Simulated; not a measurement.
# BAs: thermal expansion from first principles

BAs, cubic, space group F4̄3m (No. 216), with a = 4.748 Å. Computed with LDA phonons from Quantum ESPRESSO in the quasi-harmonic approximation.

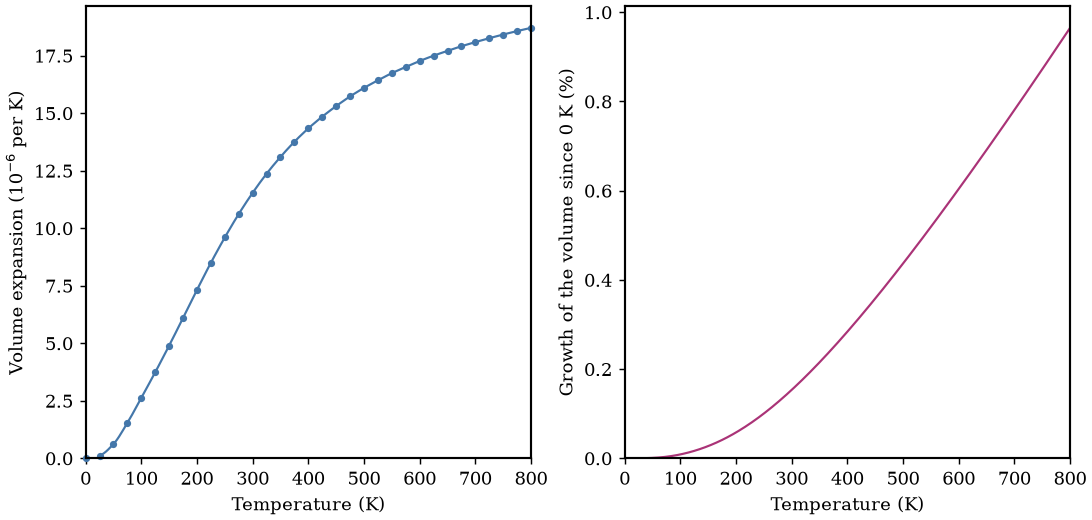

At 300 K the volume grows by 11.5 × 10⁻⁶ per kelvin, which is 3.8 × 10⁻⁶ for a length. From 0 to 800 K the volume grows by 0.97 % in all. The quasi-harmonic approximation behind this lets the phonons depend on the volume and on nothing else, which fails near melting.

Measured cost of this study's runs, whether or not they are used above (LDA, BAs, cutoff 40 Ry), on shared hosts:

| program | run | atoms | k-mesh | supercell | hardware | runs | wall time |
| --- | --- | --- | --- | --- | --- | --- | --- |
| Quantum ESPRESSO's pw.x | SCF | 2 | 6×6×6 | – | 8 MPI ranks of Arm Neoverse V2 | 1 | 1.1 s |
| Quantum ESPRESSO's pw.x | cell relaxation | 2 | 10×10×10 | – | 8 MPI ranks of Arm Neoverse V2 | 1 | 4.2 s |
| Quantum ESPRESSO's pw.x | SCF | 2 | 12×12×12 | – | 8 MPI ranks of Arm Neoverse V2 | 6 | 1.8 to 1.9 s each |
| Quantum ESPRESSO's ph.x | phonons by linear response | 2 | 12×12×12 | – | 8 MPI ranks of Arm Neoverse V2 | 6 | 13 to 14 s each |
| Quantum ESPRESSO's pw.x | SCF | 54 in the unit cell | 3×3×3 | 3×3×3 | 4 MPI ranks of Arm Neoverse V2 | 7 | 11 to 12 min each |

Each time is that of one step. Some steps read the files of earlier runs, which need not all be listed here.

[This study's Quantum ESPRESSO runs used version 7.5.]
